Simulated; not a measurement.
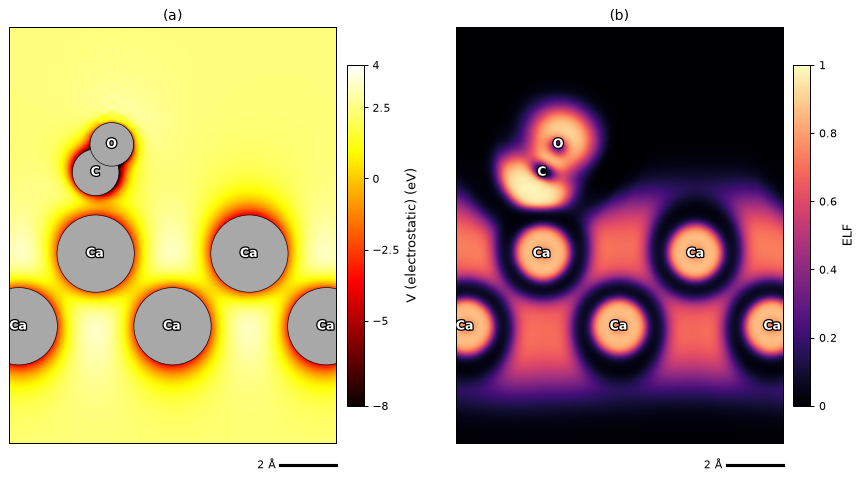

Figure 1: Ca₈CO (slab). (a) electrostatic potential energy of an electron; (b) ELF on the (11̄0) plane of the calculation cell, a cut from vacuum to vacuum. Grey discs cover the atomic cores in the potential map.

Not relaxed (largest force 1.3 eV/Å).

Theory: DFT PBE, scalar-relativistic, plane waves, PAW.

In a PAW calculation such maps are meaningful between the atoms, not at the nuclei.

Read the bonding off the picture.

Atoms in the plane: Ca, C and O.
C–O (1.16 Å): the ELF peaks at about 0.85 between the atoms.
Ca–C (2.92 Å): the ELF peaks at about 1 in the valence shell of C, 0.8 Å from its nucleus, and drops to about 0.05 between the two atoms: no shared electron pair shows on this line.
The ELF also peaks beside O, away from the bonds: lone-pair regions.
The features right at Ca lie inside the PAW spheres, where the map follows smoothed inner orbitals and isn't to be read closely.

Time and hardware: the PBE single point behind this (10 atoms in its input) took 17 s of wall time on 4 threads of Arm Neoverse V1, with a peak memory of 1.8 GiB. The host was shared, so the time is rough. The program was a development build.
